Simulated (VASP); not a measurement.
# Electronic density of states of TaN

TaN (space group P6̄2m, No. 189); a = 5.160 Å and c = 2.879 Å. Computed with LDA in VASP (a plane-wave cutoff of 520 eV and 11 × 11 × 16 k-points). The cell was relaxed with LDA. Zero is the Fermi level.

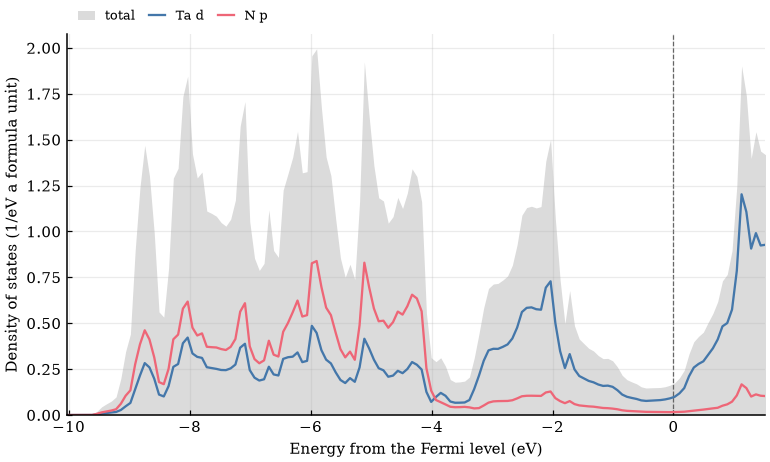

The density of states at the Fermi level is 0.17 per eV and formula unit; within 0.3 eV of it the states are mostly Ta d (about 60 %). From about −9.5 eV up to zero the filled states follow one another without a break and hold 8 electrons a formula unit. The uppermost eV alone is mostly Ta d (about 55 %). The run's other 8 electrons a formula unit lie deeper. The curves by orbital and the shares of the total count only what lies inside spheres round the atoms; the rest lies between them. Spin–orbit coupling is left out; with Ta in the crystal it would split and shift some of these bands.

Measured cost: 1.9 min on 2 MPI ranks of Intel Xeon 6975P-C (Granite Rapids), shared host (VASP, SCF and DOS, LDA, TaN, 6 atoms, k-mesh 11×11×16, cutoff 520 eV).
